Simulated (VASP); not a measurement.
# Structure of CeSn₃

CeSn₃ (space group Pm3̄m, No. 221), with a = 4.601 Å. The picture shows the structure after relaxing cell and atoms with LDA in VASP.

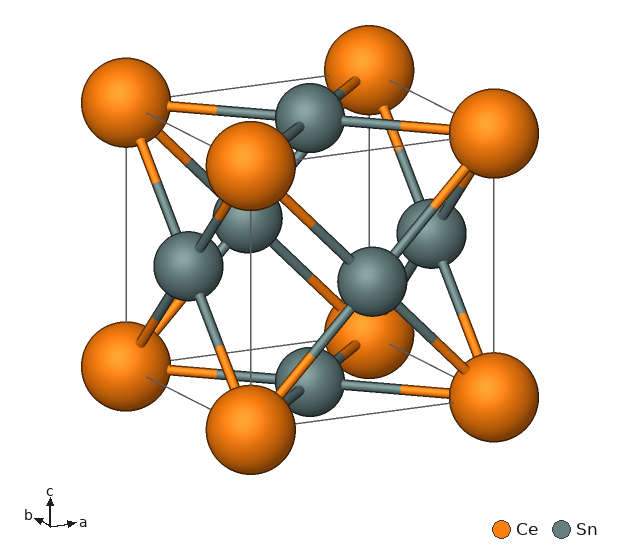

Thin lines mark the conventional cell.

Around each Ce lie twelve Sn, at the corners of a regular cuboctahedron, 3.25 Å away. Each Sn has four Ce neighbours, 3.25 Å away, in a flat square.

With 1 formula unit in a cell of 97.4 Å³ the density is 8.46 g/cm³.

Measured cost: 2.6 min on 8 MPI ranks of Intel Xeon Platinum 8488C (Sapphire Rapids), shared host (VASP, cell relaxation, LDA, spin-polarised, CeSn3, 4 atoms, k-mesh 8×8×8, cutoff 450 eV).
